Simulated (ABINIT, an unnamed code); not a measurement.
# BP (F-43m): response to strain, field and displacements, part 2 of 4

How stiff is BP (F-43m), and how do its ions respond?

ABINIT 10.8.3; DFT LDA, scalar-relativistic, plane waves, PseudoDojo norm-conserving pseudopotentials.

So far. Step 3 (Relaxing the cell and atoms): The volume changes by -3.3 % in this run and stands -3.3 % from the first cell. The relaxed cell has a = 4.487 Å (conventional setting).

### 6. Linear response at Γ

The derivative of the wavefunctions by k comes first, since the response to a field is built on it; then the field and the displacements that symmetry doesn't supply are solved at q = 0. Strain perturbations add the elastic and piezoelectric tensors.

It reads the wavefunctions written in step 4.

The input, dfpt_gamma.abi:

```
ndtset 2

# common to the responses
getwfk_filepath "gso_WFK"
kptopt 2
nqpt 1
qpt 0.0 0.0 0.0
asr 0
chneut 0

# d/dk
rfelfd1 2
rfdir1 1 1 1
iscf1 -3
tolwfr1 1.0d-20

# displacements, field, strain
rfphon2 1
rfatpol2 1 2
rfdir2 1 1 1
rfelfd2 3
getddk2 1
rfstrs2 3
tolvrs2 1.0d-10
prtwf2 0

# basis, mesh and filling
ecut 42.0
ecutsm 3.0
ngkpt 8 8 8
nshiftk 4
shiftk 
    0.5 0.5 0.5
    0.5 0.0 0.0
    0.0 0.5 0.0
    0.0 0.0 0.5
istwfk *1
occopt 1
nband 4
nstep 100
diemac 9.0
prtebands 0
prtgsr 0
useylm 1

# cell and atoms
acell 5.995999681 5.995999681 5.995999681
rprim 
    -0.7071067812 0.0 0.7071067812
    0.0 0.7071067812 0.7071067812
    -0.7071067812 0.7071067812 0.0
ntypat 2
znucl 5 15
natom 2
typat 1 2
xred 
    0.0 0.0 0.0
    0.25 0.25 0.25
pp_dirpath "./pseudo"
pseudos "B.upf, P.upf"
```

On the command line:

```bash
OMP_NUM_THREADS=1 mpirun -n 4 abinit dfpt_gamma.abi > dfpt_gamma.log
```

Numbers of over 12 decimals in the logs are rounded to 6 here.

dfpt_gamma.abo, the main output file:

```text
[banners, grids, parts of the stress and lines that vanish by symmetry left out]
- input  file    -> dfpt_gamma.abi
- output file    -> dfpt_gamma.abo
- root for input  files -> dfpt_gammai
[...]
DATASET    1 : space group F-4 3 m (#216); Bravais cF (face-center cubic)
[...]
nfft =       46656          nkpt =        1024
[...]
DATASET    2 : space group F-4 3 m (#216); Bravais cF (face-center cubic)
[...]
nfft =       46656          nkpt =        1024
[...]
== DATASET  1 ==================================================================
[...]
cutoff_energies: {ecut:  42.0, pawecutdg:  -1.0, }
[...]
- 15.00000   5.00000  180309                  znucl, zion, pspdat
[...]
Perturbation : derivative vs k along direction   1
[...]
-ETOT  1  -12.675018101127     -1.268E+01 1.882E+00 0.000E+00
 ETOT  2  -12.711901497943     -3.688E-02 1.291E-02 0.000E+00
 ETOT  3  -12.712139526647     -2.380E-04 8.771E-05 0.000E+00
 ETOT  4  -12.712141989992     -2.463E-06 2.085E-06 0.000E+00
 ETOT  5  -12.712142022759     -3.277E-08 3.049E-08 0.000E+00
[...]
At SCF step   13   max residual=  9.99E-21 < tolwfr=  1.00E-20 =>converged.
[...]
Perturbation : derivative vs k along direction   2
[...]
-ETOT  1  -12.675018100981     -1.268E+01 1.882E+00 0.000E+00
[...]
At SCF step   13   max residual=  9.99E-21 < tolwfr=  1.00E-20 =>converged.
[...]
Perturbation : derivative vs k along direction   3
[...]
-ETOT  1  -12.675018100836     -1.268E+01 1.882E+00 0.000E+00
[...]
At SCF step   13   max residual=  9.99E-21 < tolwfr=  1.00E-20 =>converged.
[...]
1        1       2.3912130777    0.0000000000
     1        2      -1.1956065389    0.0000000000
     1        3      -1.1956065389   -0.0000000000
     2        1      -1.1956065389    0.0000000000
     2        2       2.3912130777    0.0000000000
     2        3       1.1956065389    0.0000000000
     3        1      -1.1956065389   -0.0000000000
     3        2       1.1956065389    0.0000000000
     3        3       2.3912130777    0.0000000000
[...]
== DATASET  2 ==================================================================
[...]
cutoff_energies: {ecut:  42.0, pawecutdg:  -1.0, }
[...]
Perturbation : displacement of atom   1   along direction   1
[...]
-ETOT  1   8.157787     -2.238E+02 7.844E-01 2.550E+03
[...]
At SCF step    9       vres2   =  8.02E-12 < tolvrs=  1.00E-10 =>converged.
[...]
Perturbation : displacement of atom   2   along direction   1
[...]
-ETOT  1   7.494387     -1.173E+02 8.789E-01 2.170E+02
[...]
At SCF step    9       vres2   =  2.53E-13 < tolvrs=  1.00E-10 =>converged.
[...]
Perturbation : homogeneous electric field along direction   1
[...]
-ETOT  1  -158.42426830800     -1.584E+02 1.963E+01 1.476E+04
[...]
At SCF step    9       vres2   =  7.69E-12 < tolvrs=  1.00E-10 =>converged.
[...]
-ETOT  1   2.272965     -5.395E+00 2.644E+00 1.723E+03
[...]
At SCF step    9       vres2   =  1.33E-12 < tolvrs=  1.00E-10 =>converged.
[...]
-ETOT  1   2.272881     -5.396E+00 2.644E+00 1.722E+03
[...]
-ETOT  1   2.273073     -5.395E+00 2.644E+00 1.723E+03
[...]
-ETOT  1   1.718132     -4.533E+00 5.943E-01 2.858E+03
[...]
-ETOT  1   1.718080     -4.533E+00 5.943E-01 2.858E+03
[...]
At SCF step    8       vres2   =  3.85E-12 < tolvrs=  1.00E-10 =>converged.
[...]
-ETOT  1   1.718190     -4.533E+00 5.943E-01 2.858E+03
[...]
ETOT  7   1.135555     -7.704E-11 1.338E-11 1.104E-09
 ETOT  8   1.135555     -7.292E-13 3.638E-13 3.771E-12
 At SCF step    8       vres2   =  3.77E-12 < tolvrs=  1.00E-10 =>converged.
[...]
Dielectric tensor, in cartesian coordinates,
[...]
1    4   1    4         9.1351424678        -0.0000000000
   1    4   2    4         0.0000000000        -0.0000000000
   1    4   3    4         0.0000000000        -0.0000000000
   2    4   1    4         0.0000000000        -0.0000000000
   2    4   2    4         9.1351424678        -0.0000000000
   2    4   3    4        -0.0000000000        -0.0000000000
   3    4   1    4         0.0000000000        -0.0000000000
   3    4   2    4        -0.0000000000        -0.0000000000
   3    4   3    4         9.1351424678        -0.0000000000
  Effective charges, in cartesian coordinates,
[...]
1    1   1    4        -0.6431255585         0.0000000000
   2    1   1    4         0.0000000000         0.0000000000
   3    1   1    4        -0.0000000000         0.0000000000
   1    2   1    4         0.6432567849         0.0000000000
   2    2   1    4        -0.0000000000         0.0000000000
[...]
Effective charges, in cartesian coordinates,
[...]
Rigid-atom elastic tensor , in cartesian coordinates,
[...]
Rigid-atom proper piezoelectric tensor, in cartesian coordinates,
[...]
2    4   2    6        -0.0013347260         0.0000000000
   2    4   3    6         0.0000000000         0.0000000000
   3    4   1    5         0.0000000000         0.0000000000
   3    4   2    5         0.0000000000         0.0000000000
   3    4   3    5         0.0000000000         0.0000000000
   3    4   1    6         0.0000000000         0.0000000000
   3    4   2    6         0.0000000000         0.0000000000
   3    4   3    6        -0.0013347260         0.0000000000
  Phonon wavevector (reduced coordinates) :  0.00000  0.00000  0.00000
 Phonon energies in Hartree :
[...]
Phonon frequencies in cm-1    :
-  1.913709E-01  1.913712E-01  1.913719E-01  8.210616E+02  8.210616E+02
-  8.210616E+02
  Phonon at Gamma, with non-analyticity in the
[...]
Phonon energies in Hartree :
[...]
Phonon frequencies in cm-1    :
-  1.913709E-01  1.913712E-01  1.916238E-01  8.210616E+02  8.210616E+02
-  8.285236E+02
  Phonon at Gamma, with non-analyticity in the
[...]
Phonon energies in Hartree :
[...]
Phonon frequencies in cm-1    :
-  1.913709E-01  1.913719E-01  1.916231E-01  8.210616E+02  8.210616E+02
-  8.285236E+02
  Phonon at Gamma, with non-analyticity in the
[...]
Phonon energies in Hartree :
[...]
Phonon frequencies in cm-1    :
-  1.913712E-01  1.913719E-01  1.916229E-01  8.210616E+02  8.210616E+02
-  8.285236E+02
[...]
fcart2     0.0000000000E+00  0.0000000000E+00  0.0000000000E+00
           strten2     0.0000000000E+00  0.0000000000E+00  0.0000000000E+00
================================================================================
```

Hardware: 4 MPI ranks of Arm Neoverse V2, shared host.

Read from the output:

```yaml
miss_of_the_charge_sum_rule: 1.31e-4 e
largest_acoustic_frequency_at_the_zone_centre_before_the_sum_rule: 0.19 cm⁻¹
highest_optical_zone_centre_mode_no_lo_to_term: 821.1 cm⁻¹
lowest_optical_zone_centre_mode: 821.1 cm⁻¹
mean_high_frequency_dielectric_constant: 9.135
largest_born_charge_in_size_third_of_the_trace: 0.6433 e
```

Born charge (rows field, columns displacement), before the sum rule (e), principal values of the symmetric part by kind of site:

| atom | atoms with these values | low | middle | high | mean |
| --- | --- | --- | --- | --- | --- |
| B1 | 1 | -0.6431 | -0.6431 | -0.6431 | -0.6431 |
| P2 | 1 | 0.6433 | 0.6433 | 0.6433 | 0.6433 |

In full for P2:

```
0.6433 0.0000 0.0000
0.0000 0.6433 0.0000
0.0000 0.0000 0.6433
```

High-frequency dielectric tensor:

```
9.14 0.00 0.00
0.00 9.14 0.00
0.00 0.00 9.14
```

The acoustic modes at Γ come out as far as 0.2 cm⁻¹ from zero, where they should vanish, a small numerical error; the Born charges miss their sum rule by 1.3e-4 e, which is good.

### 7. Modes with the sum rule

anaddb reads the merged derivatives, imposes the acoustic sum rule and charge neutrality, and adds the LO-TO term along chosen directions. Relaxed-ion constants follow from the clamped ones, the internal strain and the force constants.

The input, anaddb.abi:

```
ddb_filepath "gamma_DDB"
output_file "anaddb.abo"
outdata_prefix "anaddb"
asr 1
chneut 1
enunit 2
eivec 1
nph1l 1
qph1l 0.0 0.0 0.0 1.0
dieflag 3
nph2l 3
qph2l 
    1.0 0.0 0.0 0.0
    0.0 0.0 1.0 0.0
    1.0 1.0 1.0 0.0
elaflag 3
instrflag 1
piezoflag 3
```

The input, mrgddb.in:

```
gamma_DDB
merged
2
dfpt_gammao_DS2_DDB
gso_DDB
```

On the command line:

```bash
mrgddb < mrgddb.in > mrgddb.log
OMP_NUM_THREADS=1 anaddb anaddb.abi > anaddb.log
```

anaddb.abo, the main output file:

```text
[banners, grids, parts of the stress and lines that vanish by symmetry left out]
-outvars_anaddb: echo values of input variables ----------------------

 Flags :
[...]
Dielectric Tensor and Effective Charges
[...]
Effective charge tensors after
[...]
Phonon wavevector (reduced coordinates) :  0.00000  0.00000  0.00000
 Phonon energies in Hartree :
[...]
Phonon energies in meV     :
-  0.000000E+00  0.000000E+00  0.000000E+00  1.017987E+02  1.017987E+02
-  1.017987E+02
 Phonon frequencies in cm-1    :
-  0.000000E+00  0.000000E+00  0.000000E+00  8.210616E+02  8.210616E+02
-  8.210616E+02
 Phonon frequencies in Thz     :
-  0.000000E+00  0.000000E+00  0.000000E+00  2.461481E+01  2.461481E+01
-  2.461481E+01
 Phonon energies in Kelvin  :
-  0.000000E+00  0.000000E+00  0.000000E+00  1.181324E+03  1.181324E+03
-  1.181324E+03
[...]
-  1  0.00000000E+00 -1.57315590E-06 -3.62335545E-03
-     0.00000000E+00  0.00000000E+00  0.00000000E+00
-  2  0.00000000E+00 -1.57315591E-06 -3.62335547E-03
-     0.00000000E+00  0.00000000E+00  0.00000000E+00
[...]
-  1  7.28436220E-07 -3.62335537E-03  1.57315591E-06
-     0.00000000E+00  0.00000000E+00  0.00000000E+00
-  2  7.28436224E-07 -3.62335539E-03  1.57315592E-06
-     0.00000000E+00  0.00000000E+00  0.00000000E+00
[...]
-  1  3.62335572E-03  7.28436255E-07  0.00000000E+00
-     0.00000000E+00  0.00000000E+00  0.00000000E+00
-  2  3.62335574E-03  7.28436259E-07  0.00000000E+00
-     0.00000000E+00  0.00000000E+00  0.00000000E+00
[...]
-  1  6.02628616E-07 -6.04359039E-07 -6.13302908E-03
-     0.00000000E+00  0.00000000E+00  0.00000000E+00
-  2 -2.10339898E-07  2.10943880E-07  2.14065624E-03
-     0.00000000E+00  0.00000000E+00  0.00000000E+00
[...]
-  1  1.13818006E-06 -6.13302900E-03  6.04470868E-07
-     0.00000000E+00  0.00000000E+00  0.00000000E+00
-  2 -3.97267358E-07  2.14065622E-03 -2.10982913E-07
-     0.00000000E+00  0.00000000E+00  0.00000000E+00
[...]
-  1  6.13302900E-03  1.13823945E-06  6.02516445E-07
-     0.00000000E+00  0.00000000E+00  0.00000000E+00
-  2 -2.14065622E-03 -3.97288085E-07 -2.10300746E-07
-     0.00000000E+00  0.00000000E+00  0.00000000E+00
[...]
-     1          0.000000    -0.000000    -0.000000     0.000000
-     2          0.000000    -0.000000     0.000000     0.000000
-     3          0.000000     0.000000     0.000000     0.000000
-     4         -0.000080     0.000081     0.819221     0.819221
-     5         -0.000152     0.819221    -0.000081     0.819221
-     6         -0.819221    -0.000152    -0.000080     0.819221
[...]
-   1     Real    0.0000E+00  0.0000E+00  0.0000E+00  0.0000E+00  0.0000E+00  0.0000E+00  0.0000E+00
[...]
-   2     Real    0.0000E+00  0.0000E+00  0.0000E+00  0.0000E+00  0.0000E+00  0.0000E+00  0.0000E+00
[...]
-   3     Real    0.0000E+00  0.0000E+00  0.0000E+00  0.0000E+00  0.0000E+00  0.0000E+00  0.0000E+00
[...]
-   4     Real    2.7342E-13  2.7499E-13  2.8319E-05 -2.7420E-13 -2.7826E-09  2.7906E-09  2.8319E-05
[...]
-   5     Real    9.7533E-13  2.8319E-05  2.7509E-13 -5.2555E-09  5.1798E-13 -2.7911E-09  2.8319E-05
[...]
-   6     Real    2.8319E-05  9.7543E-13  2.7332E-13  5.2558E-09  2.7821E-09  5.1633E-13  2.8319E-05
[...]
Phonon at Gamma, with non-analyticity in the
[...]
Phonon energies in Hartree :
[...]
Phonon energies in meV     :
-  0.000000E+00  0.000000E+00  0.000000E+00  1.017987E+02  1.017987E+02
-  1.027239E+02
 Phonon frequencies in cm-1    :
-  0.000000E+00  0.000000E+00  0.000000E+00  8.210616E+02  8.210616E+02
-  8.285243E+02
 Phonon frequencies in Thz     :
-  0.000000E+00  0.000000E+00  0.000000E+00  2.461481E+01  2.461481E+01
-  2.483853E+01
 Phonon energies in Kelvin  :
-  0.000000E+00  0.000000E+00  0.000000E+00  1.181324E+03  1.181324E+03
-  1.192062E+03
[...]
-  1  0.00000000E+00  1.56981391E-06  3.62335545E-03
-     0.00000000E+00  0.00000000E+00  0.00000000E+00
-  2  0.00000000E+00  1.56981392E-06  3.62335547E-03
-     0.00000000E+00  0.00000000E+00  0.00000000E+00
[...]
Phonon at Gamma, with non-analyticity in the
[...]
Phonon energies in Hartree :
[...]
Phonon energies in meV     :
-  0.000000E+00  0.000000E+00  0.000000E+00  1.017987E+02  1.017987E+02
-  1.027239E+02
 Phonon frequencies in cm-1    :
-  0.000000E+00  0.000000E+00  0.000000E+00  8.210616E+02  8.210616E+02
-  8.285243E+02
 Phonon frequencies in Thz     :
-  0.000000E+00  0.000000E+00  0.000000E+00  2.461481E+01  2.461481E+01
-  2.483853E+01
 Phonon energies in Kelvin  :
-  0.000000E+00  0.000000E+00  0.000000E+00  1.181324E+03  1.181324E+03
-  1.192062E+03
[...]
Phonon at Gamma, with non-analyticity in the
[...]
Phonon energies in Hartree :
[...]
Phonon energies in meV     :
-  0.000000E+00  0.000000E+00  0.000000E+00  1.017987E+02  1.017987E+02
-  1.027239E+02
 Phonon frequencies in cm-1    :
-  0.000000E+00  0.000000E+00  0.000000E+00  8.210616E+02  8.210616E+02
-  8.285243E+02
 Phonon frequencies in Thz     :
-  0.000000E+00  0.000000E+00  0.000000E+00  2.461481E+01  2.461481E+01
-  2.483853E+01
 Phonon energies in Kelvin  :
-  0.000000E+00  0.000000E+00  0.000000E+00  1.181324E+03  1.181324E+03
-  1.192062E+03
[...]
-  1  0.00000000E+00 -3.62335562E-03 -1.08001240E-06
-     0.00000000E+00  0.00000000E+00  0.00000000E+00
-  2  0.00000000E+00 -3.62335564E-03 -1.08001229E-06
-     0.00000000E+00  0.00000000E+00  0.00000000E+00
[...]
-  1  3.62335579E-03  0.00000000E+00  0.00000000E+00
-     0.00000000E+00  0.00000000E+00  0.00000000E+00
-  2  3.62335581E-03  0.00000000E+00  0.00000000E+00
-     0.00000000E+00  0.00000000E+00  0.00000000E+00
[...]
-  1  1.15170237E-03  3.64460014E-03 -4.79630252E-03
-     0.00000000E+00  0.00000000E+00  0.00000000E+00
-  2 -4.01987150E-04 -1.27210159E-03  1.67408874E-03
-     0.00000000E+00  0.00000000E+00  0.00000000E+00
[...]
-  1  4.87335742E-03 -3.43408223E-03 -1.43927520E-03
-     0.00000000E+00  0.00000000E+00  0.00000000E+00
-  2 -1.70098378E-03  1.19862297E-03  5.02360807E-04
-     0.00000000E+00  0.00000000E+00  0.00000000E+00
[...]
Direction                     Dielectric constant
[...]
Elastic Tensor (clamped ion) (unit:10^2GP):
[...]
Elastic Tensor (relaxed ion) (unit:10^2GP):
[...]
Calculation of the tensor related to piezoelectric effetc
[...]
Proper piezoelectric constants (clamped ion) (unit:c/m^2)
[...]
Proper piezoelectric constants (relaxed ion) (unit:c/m^2)
[...]
-0.00000000      0.11058124     -0.00000000
      0.00000000     -0.00000000      0.11058124
-
```

Numbers from this step:

| Quantity | Value |
| --- | --- |
| mean static dielectric constant | 9.302 |
| highest mode moved by the LO-TO term | 828.5 cm⁻¹ |

No LO-TO term; unit eigenvectors of the mass-weighted matrix, from anaddb's displacements. Modes at Γ, with each element's share of the kinetic energy:

| mode | frequency (cm⁻¹) | symmetry | B % | P % |
| --- | --- | --- | --- | --- |
| 1 | 0.0 | acoustic | 26 | 74 |
| 2 | 0.0 | acoustic | 26 | 74 |
| 3 | 0.0 | acoustic | 26 | 74 |
| 4 | 821.1 | T2 | 74 | 26 |
| 5 | 821.1 | T2 | 74 | 26 |
| 6 | 821.1 | T2 | 74 | 26 |

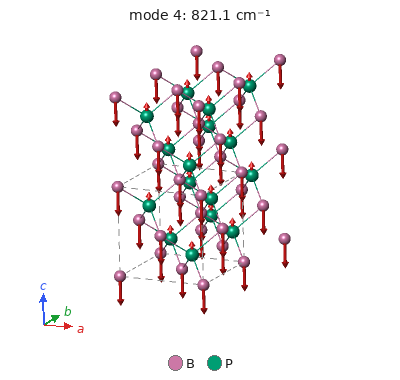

Displacement patterns of mode 4 at Γ; arrows are exaggerated. Bonds to atoms that aren't drawn are left out. 1×2×2 conventional cells are drawn. Some periodic images of atoms are drawn too.

Trace of the oscillator strength, degenerate modes summed. Lines of the infrared spectrum (strongest = 100):

| position (cm⁻¹) | lines merged | IR intensity, relative |
| --- | --- | --- |
| 821 | 3 | 100 |

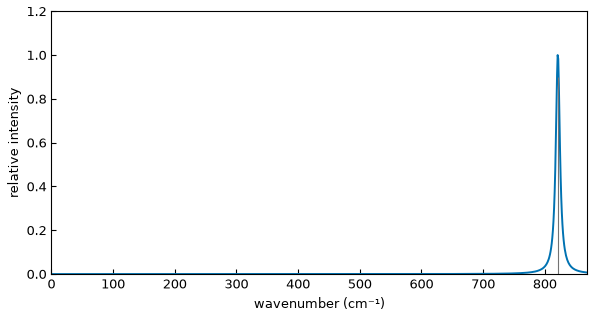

The infrared spectrum, broadened with Lorentzians of width 8 cm⁻¹; bars mark the lines.

Static dielectric tensor (ions relaxed, fixed cell):

```
9.30 0.00 0.00
0.00 9.30 0.00
0.00 0.00 9.30
```

C, clamped ions (GPa):

```
358.5  82.8  82.8   0.0   0.0   0.0
 82.8 358.5  82.8   0.0   0.0   0.0
 82.8  82.8 358.5   0.0   0.0   0.0
  0.0   0.0   0.0 219.2   0.0   0.0
  0.0   0.0   0.0   0.0 219.2   0.0
  0.0   0.0   0.0   0.0   0.0 219.2
```

C, relaxed ions (GPa):

```
358.5  82.8  82.8   0.0   0.0   0.0
 82.8 358.5  82.8   0.0   0.0   0.0
 82.8  82.8 358.5   0.0   0.0   0.0
  0.0   0.0   0.0 195.5   0.0   0.0
  0.0   0.0   0.0   0.0 195.5   0.0
  0.0   0.0   0.0   0.0   0.0 195.5
```

Piezoelectric e, clamped ions (C/m²). Tensor:

| field along | xx | yy | zz | yz | xz | xy |
| --- | --- | --- | --- | --- | --- | --- |
| x | 0 | 0 | 0 | -0.0764 | 0 | 0 |
| y | 0 | 0 | 0 | 0 | -0.0764 | 0 |
| z | 0 | 0 | 0 | 0 | 0 | -0.0764 |

Piezoelectric e, relaxed ions (C/m²). Tensor:

| field along | xx | yy | zz | yz | xz | xy |
| --- | --- | --- | --- | --- | --- | --- |
| x | 0 | 0 | 0 | 0.1106 | 0 | 0 |
| y | 0 | 0 | 0 | 0 | 0.1106 | 0 |
| z | 0 | 0 | 0 | 0 | 0 | 0.1106 |

The rule moves no optical mode by more than 0.1 cm⁻¹.

[end of part 2 of 4]

[Host names and launcher messages were left out of these logs when they were recorded.]

[Logs are printed without paths, hosts, clocks, repeated set-up lines and the standing remarks that a program may print on its own settings, such as how far it seeks lower states.]

[Hosts, paths, dates, database ids (printed as entryN), source tags and the programs' standing remarks are cut or masked in the printed files.]
